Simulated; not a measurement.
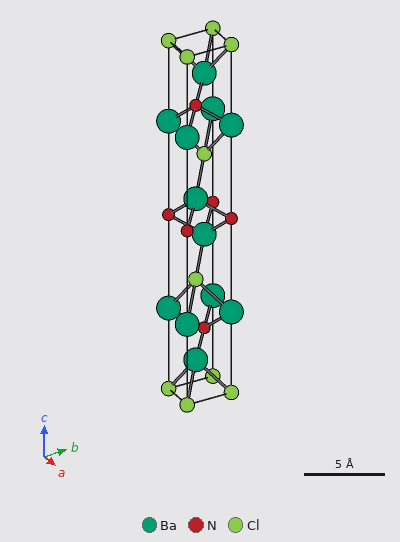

The input geometry (ball-and-stick view of the cell 3 times as large as that of the calculation, set on its symmetry axes, seen slightly off an axis). An atom can appear more than once, as a periodic image.

# Ba₂NCl: elastic-constant calculation (part 1 of 2)

System: Ba₂NCl (4 atoms in the cell).
Method: DFT, PBEsol, PAW with the program's default frozen-core files, scalar-relativistic; elastic constants from stresses of strained cells, no spin polarisation.

The structure derives from a Materials Project entry. It belongs to a series of runs on one base structure; here: ions clamped, PAW files.

### Input
```yaml
crystal:
  lattice:
    - [2.02411692399, 1.16862445094, 7.54161122878]
    - [-2.02411692399, 1.16862445094, 7.54161122878]
    - [0.0, -2.33724890187, 7.54161122878]
  atoms:
    - { symbol: Ba, position: [0.231396716301, 0.231396716301, 0.231396716301] }
    - { symbol: Ba, position: [0.768603283699, 0.768603283699, 0.768603283699] }
    - { symbol: "N", position: [0.5, 0.5, 0.5] }
    - { symbol: Cl, position: [0.0, 0.0, 0.0] }
kpoints:
  mp_grid: { grid: [6, 6, 6] }
scf:
  occupations: { method: fixed }
hamiltonian:
  xc: pbesol
  pseudopotentials: { kind: paw }
elastic:
  mode: clamped_ion
  stencil: two_point
  amplitude: 0.008
```

Machine: 2 threads of Arm Neoverse V1, 24 GiB of memory available, shared host.

Launched with:
```bash
dft run input.yaml --threads 2 --pin off --max-ram 5120MiB --backend cpu --events-out ev --progress --plain --runs-dir out
```

### The program's output
```
Engine: dft, aarch64-unknown-linux-gnu
Pseudopotentials: kind: paw
Pseudopotential: Ba, paw, valence charge 10, recommended cutoff 420 eV (normal), Ba.paw
Pseudopotential: N, paw, valence charge 5, recommended cutoff 420 eV (normal), N.paw
Pseudopotential: Cl, paw, valence charge 7, recommended cutoff 420 eV (normal), Cl.paw
Functional definition: PBEsol
  exchange = pbesol_x
  correlation = pbesol_c
Crystal: 4 atoms, lattice volume = 107.035 Å³
Basis set: ecut = 420 eV, 2089 PW (Γ)
Bands: 20, of which v1, the nominal top of the filled ones, is band 16 counted from 1 (15 counted from 0)
Symmetry: 12 space group operations
Space group: R-3m (ITA 166), of the structure as read, at distance tolerance 4.7e-5 Å
k-points: 32 of 216
Non-local potential: Ba, projectors of the file, l = 0: 3, l = 1: 2, l = 2: 2, l = 3: 2
Non-local potential: N, projectors of the file, l = 0: 2, l = 1: 2, l = 2: 1
Non-local potential: Cl, projectors of the file, l = 0: 2, l = 1: 2, l = 2: 2
PAW form: soft (Blöchl's): semilocal exchange-correlation on the pseudo side does not see the compensation charge
PAW frozen core: Ba, regenerated for the run's functional, and the local potential with it (the file was generated under x = pbe(κ = 0.804, μ = 0.2195149727645171), c = pbe(β = 0.06672455060314922))
PAW frozen core: N, regenerated for the run's functional, and the local potential with it (the file was generated under x = pbe(κ = 0.804, μ = 0.2195149727645171), c = pbe(β = 0.06672455060314922))
PAW frozen core: Cl, regenerated for the run's functional, and the local potential with it (the file was generated under x = pbe(κ = 0.804, μ = 0.2195149727645171), c = pbe(β = 0.06672455060314922))
PAW one-centre angular grid: Ba, 194 points (default); XC on 64 Gauss nodes
PAW one-centre angular grid: N, 110 points (default); XC on 64 Gauss nodes
PAW one-centre angular grid: Cl, 110 points (default); XC on 64 Gauss nodes
Initial density: superposition of atomic densities (neutral atoms: chi_scale 0, normalization atom), corrected by the library's trained network
Initial wavefunctions: pseudopotential atomic-orbital guess
Functional: x = pbesol(κ = 0.804, μ = 0.12345679012345678), c = pbesol(β = 0.046)
SCF iter   1: F=—  HF=-13170.133417 eV  |F-HF|=—  |Δ(HF+E_count)|=         —  Δρ=8.16e-3  dr2=1.01e-1  ethr=1.77e-3  ⟨swp⟩=5.0  Hψ=2940  notcnv=0  defer=61
preconditioner: auto → Resta (q_TF=auto, 2.231 Å⁻¹)  ε∞=3.8  [insulator: Δε(μ)=0.755 eV  Ē_g=11.275 eV  n_scr=22 (ndim 8)  ℏωp=19.0 eV  f_vac=0.012  ε∞_Penn≈3.8]
SCF iter   2: F=—  HF=-13170.120364 eV  |F-HF|=—  |Δ(HF+E_count)|=   1.31e-2  Δρ=5.21e-3  dr2=3.66e-2  ethr=3.15e-4  ⟨swp⟩=2.2  Hψ=1192  notcnv=0  defer=64
SCF iter   3: F=—  HF=-13170.114489 eV  |F-HF|=—  |Δ(HF+E_count)|=   5.88e-3  Δρ=1.11e-3  dr2=1.68e-3  ethr=1.14e-4  ⟨swp⟩=2.0  Hψ=918  notcnv=0  defer=61
SCF iter   4: F=—  HF=-13170.114705 eV  |F-HF|=—  |Δ(HF+E_count)|=   2.16e-4  Δρ=2.94e-4  dr2=8.98e-5  ethr=5.26e-6  ⟨swp⟩=2.0  Hψ=1153  notcnv=0  defer=64
SCF iter   5: F=—  HF=-13170.114775 eV  |F-HF|=—  |Δ(HF+E_count)|=   7.05e-5  Δρ=8.03e-5  dr2=1.18e-5  ethr=2.81e-7  ⟨swp⟩=2.7  Hψ=1109  notcnv=0  defer=56
SCF iter   6: F=—  HF=-13170.114783 eV  |F-HF|=—  |Δ(HF+E_count)|=   8.35e-6  Δρ=2.42e-5  dr2=8.65e-7  ethr=3.70e-8  ⟨swp⟩=2.0  Hψ=1028  notcnv=0  defer=12
SCF iter   7: F=—  HF=-13170.114849 eV  |F-HF|=—  |Δ(HF+E_count)|=   6.56e-5  Δρ=3.73e-6  dr2=2.20e-8  ethr=2.70e-9  ⟨swp⟩=2.0  Hψ=1088  notcnv=0  defer=2
SCF iter   8: F=—  HF=-13170.114849 eV  |F-HF|=—  |Δ(HF+E_count)|=   1.80e-8  Δρ=7.50e-7  dr2=7.94e-10  ethr=6.89e-11  ⟨swp⟩=2.3  Hψ=1096  notcnv=0  defer=2
SCF iter   9: F=—  HF=-13170.114849 eV  |F-HF|=—  |Δ(HF+E_count)|=  2.33e-10  Δρ=1.32e-7  dr2=2.88e-11  ethr=2.48e-12  ⟨swp⟩=2.1  Hψ=1100  notcnv=0  defer=2
SCF iter  10: F=—  HF=-13170.114849 eV  |F-HF|=—  |Δ(HF+E_count)|=  1.64e-11  Δρ=2.40e-8  dr2=7.05e-13  ethr=9.00e-14 (applied; sched 1.00e-12)  ⟨swp⟩=2.6  Hψ=1116  notcnv=0  defer=2
SCF iter  11: F=-13170.114849 eV  HF=-13170.114849 eV  |F-HF|=0.00e0  |Δ(HF+E_count)|=  1.82e-12  Δρ=5.87e-9  dr2=4.85e-14  ethr=1.00e-12  ⟨swp⟩=8.0  Hψ=3615  notcnv=0
SCF 1 converged in 11 iterations: F = -13170.114849 eV  dr2 = 4.85e-14
  greatest PAW one-centre occupation: 0.956 electrons in one spin orbital (limit 2), on the Ba atom at site 1 (counted from 0), in its partial waves of l = 0
Crystal: 4 atoms, lattice volume = 106.179 Å³
Basis set: ecut = 420 eV, 2077 PW (Γ)
Symmetry: 4 space group operations
k-points: 68 of 216
Initial density: handed on by an earlier stage of this run
Initial wavefunctions: those handed on with the density
iter 1 solved again at ethr=6.76e-6 eV; its pass at ethr=3.10e-3 eV (dr2=2.16e-3 eV) is discarded
SCF iter   1: F=—  HF=-13170.113808 eV  |F-HF|=—  |Δ(HF+E_count)|=         —  Δρ=1.01e-3  dr2=2.27e-3  ethr=6.76e-6  ⟨swp⟩=1.9  Hψ=6875  notcnv=0  defer=127
preconditioner: auto → Resta (q_TF=auto, 2.234 Å⁻¹)  ε∞=3.8  [insulator: Δε(μ)=0.907 eV  Ē_g=11.321 eV  n_scr=22 (ndim 8)  ℏωp=19.1 eV  f_vac=0.005  ε∞_Penn≈3.8]
SCF iter   2: F=—  HF=-13170.113514 eV  |F-HF|=—  |Δ(HF+E_count)|=   2.95e-4  Δρ=7.51e-4  dr2=6.64e-4  ethr=6.76e-6  ⟨swp⟩=2.2  Hψ=1987  notcnv=0  defer=136
SCF iter   3: F=—  HF=-13170.113405 eV  |F-HF|=—  |Δ(HF+E_count)|=   1.09e-4  Δρ=2.21e-4  dr2=1.22e-4  ethr=2.08e-6  ⟨swp⟩=2.0  Hψ=1867  notcnv=0  defer=127
SCF iter   4: F=—  HF=-13170.113379 eV  |F-HF|=—  |Δ(HF+E_count)|=   2.56e-5  Δρ=6.26e-5  dr2=1.02e-5  ethr=3.81e-7  ⟨swp⟩=2.3  Hψ=1954  notcnv=0  defer=60
SCF iter   5: F=—  HF=-13170.113376 eV  |F-HF|=—  |Δ(HF+E_count)|=   3.04e-6  Δρ=1.60e-5  dr2=5.03e-7  ethr=3.20e-8  ⟨swp⟩=2.8  Hψ=2453  notcnv=0  defer=14
SCF iter   6: F=—  HF=-13170.113438 eV  |F-HF|=—  |Δ(HF+E_count)|=   6.25e-5  Δρ=4.00e-6  dr2=2.30e-8  ethr=1.57e-9  ⟨swp⟩=2.2  Hψ=2242  notcnv=0  defer=4
SCF iter   7: F=—  HF=-13170.113438 eV  |F-HF|=—  |Δ(HF+E_count)|=   3.18e-8  Δρ=7.86e-7  dr2=9.06e-10  ethr=7.18e-11  ⟨swp⟩=2.1  Hψ=2250  notcnv=0  defer=4
SCF iter   8: F=—  HF=-13170.113438 eV  |F-HF|=—  |Δ(HF+E_count)|=   1.64e-9  Δρ=1.37e-7  dr2=2.55e-11  ethr=2.83e-12  ⟨swp⟩=2.0  Hψ=2285  notcnv=0  defer=4
SCF iter   9: F=—  HF=-13170.113438 eV  |F-HF|=—  |Δ(HF+E_count)|=  4.00e-11  Δρ=2.46e-8  dr2=8.27e-13  ethr=7.96e-14 (applied; sched 1.00e-12)  ⟨swp⟩=2.0  Hψ=2316  notcnv=0  defer=4
SCF iter  10: F=-13170.113438 eV  HF=-13170.113438 eV  |F-HF|=1.82e-12  |Δ(HF+E_count)|=  1.27e-11  Δρ=4.48e-9  dr2=2.73e-14  ethr=1.00e-12  ⟨swp⟩=4.9  Hψ=5219  notcnv=0
SCF 2 converged in 10 iterations: F = -13170.113438 eV  dr2 = 2.73e-14
Crystal: 4 atoms, lattice volume = 107.891 Å³
Basis set: ecut = 420 eV, 2093 PW (Γ)
iter 1 solved again at ethr=2.22e-9 eV; its pass at ethr=3.10e-3 eV (dr2=7.10e-7 eV) is discarded
SCF iter   1: F=—  HF=-13170.113105 eV  |F-HF|=—  |Δ(HF+E_count)|=         —  Δρ=2.56e-5  dr2=9.11e-7  ethr=2.22e-9  ⟨swp⟩=2.8  Hψ=6667  notcnv=0  defer=74
preconditioner: auto → Resta (q_TF=auto, 2.228 Å⁻¹)  ε∞=3.8  [insulator: Δε(μ)=0.900 eV  Ē_g=11.309 eV  n_scr=22 (ndim 8)  ℏωp=18.9 eV  f_vac=0.007  ε∞_Penn≈3.8]
SCF iter   2: F=—  HF=-13170.113106 eV  |F-HF|=—  |Δ(HF+E_count)|=   5.43e-7  Δρ=1.65e-5  dr2=3.73e-7  ethr=2.22e-9  ⟨swp⟩=2.0  Hψ=1836  notcnv=0  defer=74
SCF iter   3: F=—  HF=-13170.113106 eV  |F-HF|=—  |Δ(HF+E_count)|=   6.70e-8  Δρ=7.53e-6  dr2=8.19e-8  ethr=1.16e-9  ⟨swp⟩=2.0  Hψ=1816  notcnv=0  defer=74
SCF iter   4: F=—  HF=-13170.113106 eV  |F-HF|=—  |Δ(HF+E_count)|=   9.85e-8  Δρ=1.64e-6  dr2=5.32e-9  ethr=2.56e-10  ⟨swp⟩=2.4  Hψ=2399  notcnv=0  defer=74
SCF iter   5: F=—  HF=-13170.113106 eV  |F-HF|=—  |Δ(HF+E_count)|=   1.99e-9  Δρ=3.00e-7  dr2=1.82e-10  ethr=1.66e-11  ⟨swp⟩=2.9  Hψ=2500  notcnv=0  defer=74
SCF iter   6: F=—  HF=-13170.113106 eV  |F-HF|=—  |Δ(HF+E_count)|=  1.13e-10  Δρ=7.29e-8  dr2=7.87e-12  ethr=5.70e-13 (applied; sched 1.00e-12)  ⟨swp⟩=2.8  Hψ=2467  notcnv=0  defer=74
SCF iter   7: F=—  HF=-13170.113106 eV  |F-HF|=—  |Δ(HF+E_count)|=  3.64e-12  Δρ=1.45e-8  dr2=4.51e-13  ethr=2.46e-14 (applied; sched 1.00e-12)  ⟨swp⟩=2.0  Hψ=2223  notcnv=0  defer=74
SCF iter   8: F=-13170.113106 eV  HF=-13170.113106 eV  |F-HF|=1.82e-12  |Δ(HF+E_count)|=  7.28e-12  Δρ=3.42e-9  dr2=1.96e-14  ethr=1.00e-12  ⟨swp⟩=4.6  Hψ=4965  notcnv=0
SCF 3 converged in 8 iterations: F = -13170.113106 eV  dr2 = 1.96e-14
Basis set: ecut = 420 eV, 2071 PW (Γ)
iter 1 solved again at ethr=1.61e-5 eV; its pass at ethr=3.10e-3 eV (dr2=5.14e-3 eV) is discarded
SCF iter   1: F=—  HF=-13170.114001 eV  |F-HF|=—  |Δ(HF+E_count)|=         —  Δρ=1.28e-3  dr2=5.24e-3  ethr=1.61e-5  ⟨swp⟩=1.6  Hψ=3168  notcnv=0  defer=57
preconditioner: auto → Resta (q_TF=auto, 2.234 Å⁻¹)  ε∞=3.8  [insulator: Δε(μ)=0.899 eV  Ē_g=11.334 eV  n_scr=22 (ndim 8)  ℏωp=19.1 eV  f_vac=0.005  ε∞_Penn≈3.8]
SCF iter   2: F=—  HF=-13170.113231 eV  |F-HF|=—  |Δ(HF+E_count)|=   7.70e-4  Δρ=1.04e-3  dr2=1.36e-3  ethr=1.61e-5  ⟨swp⟩=2.7  Hψ=952  notcnv=0  defer=64
SCF iter   3: F=—  HF=-13170.112995 eV  |F-HF|=—  |Δ(HF+E_count)|=   2.36e-4  Δρ=2.31e-4  dr2=3.09e-4  ethr=4.25e-6  ⟨swp⟩=2.0  Hψ=893  notcnv=0  defer=64
SCF iter   4: F=—  HF=-13170.112920 eV  |F-HF|=—  |Δ(HF+E_count)|=   7.45e-5  Δρ=1.02e-4  dr2=3.92e-5  ethr=9.67e-7  ⟨swp⟩=2.8  Hψ=1024  notcnv=0  defer=44
SCF iter   5: F=—  HF=-13170.112910 eV  |F-HF|=—  |Δ(HF+E_count)|=   1.04e-5  Δρ=2.65e-5  dr2=1.60e-6  ethr=1.23e-7  ⟨swp⟩=2.2  Hψ=929  notcnv=0  defer=19
SCF iter   6: F=—  HF=-13170.112973 eV  |F-HF|=—  |Δ(HF+E_count)|=   6.27e-5  Δρ=7.05e-6  dr2=7.62e-8  ethr=4.99e-9  ⟨swp⟩=2.3  Hψ=1056  notcnv=0  defer=1
SCF iter   7: F=—  HF=-13170.112973 eV  |F-HF|=—  |Δ(HF+E_count)|=   9.24e-8  Δρ=1.29e-6  dr2=2.31e-9  ethr=2.38e-10  ⟨swp⟩=2.0  Hψ=1047  notcnv=0  defer=1
SCF iter   8: F=—  HF=-13170.112973 eV  |F-HF|=—  |Δ(HF+E_count)|=   3.69e-9  Δρ=2.22e-7  dr2=8.13e-11  ethr=7.23e-12  ⟨swp⟩=2.0  Hψ=1085  notcnv=0  defer=1
SCF iter   9: F=—  HF=-13170.112973 eV  |F-HF|=—  |Δ(HF+E_count)|=  6.55e-11  Δρ=4.28e-8  dr2=2.68e-12  ethr=2.54e-13 (applied; sched 1.00e-12)  ⟨swp⟩=2.2  Hψ=1114  notcnv=0  defer=1
SCF iter  10: F=-13170.112973 eV  HF=-13170.112973 eV  |F-HF|=5.46e-12  |Δ(HF+E_count)|=  3.64e-12  Δρ=8.41e-9  dr2=8.26e-14  ethr=1.00e-12  ⟨swp⟩=3.6  Hψ=2899  notcnv=0
SCF 4 converged in 10 iterations: F = -13170.112973 eV  dr2 = 8.26e-14
Basis set: ecut = 420 eV, 2101 PW (Γ)
iter 1 solved again at ethr=5.64e-9 eV; its pass at ethr=3.10e-3 eV (dr2=1.81e-6 eV) is discarded
```

Time and hardware: the PBEsol elastic-constant run behind this (4 atoms in its input) took 27 s of wall time on 2 threads of Arm Neoverse V1. The machine was shared, and the program was a development build.
